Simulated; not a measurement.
# Phonon branches of La₃InN

La₃InN, cubic, space group Pm3̄m (No. 221), with a = 5.065 Å. The plot shows phonons computed with PBEsol from force constants that density-functional perturbation theory gave on 2 × 2 × 2 wavevectors, at the computed lattice constants. The density of states is smoothed a little.

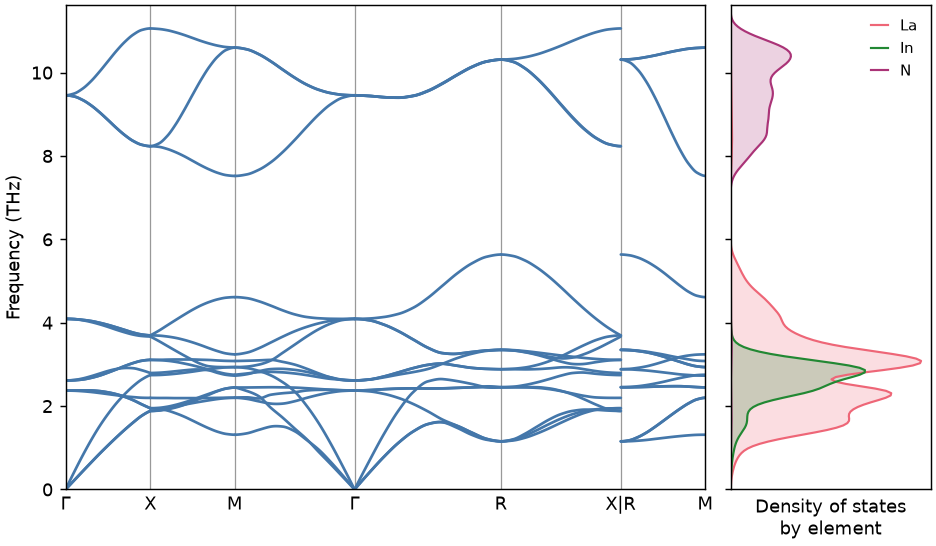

With five atoms in the primitive cell there are 15 branches, three of them acoustic. A gap from 5.64 to 7.52 THz parts the lower 12 branches from the upper 3. La has most of the kinetic energy under the gap (about 75 %), N over it (nearly 100 %). The slopes of the acoustic branches next to Γ give speeds of sound towards X of 2.2 km/s for the two transverse waves and 4.2 km/s for the longitudinal one. Along Γ–X, for example, the two lowest branches coincide: they are the transverse acoustic pair, which reaches 1.88 THz at X. At 300 K the thermal energy kT corresponds to 6.25 THz; the harmonic heat capacity then reaches 95 % of the classical 3R per mole of atoms. The zero-point energy comes to 25 meV per atom.

Cost of the run (DFPT phonons, PBEsol, La3InN, 5 atoms, k-mesh 8×8×8, cutoff 420 eV, q-mesh 2×2×2): 4.4 min of wall time on 4 threads of Intel Xeon Platinum 8581C at 2.10GHz (Emerald Rapids), shared host.
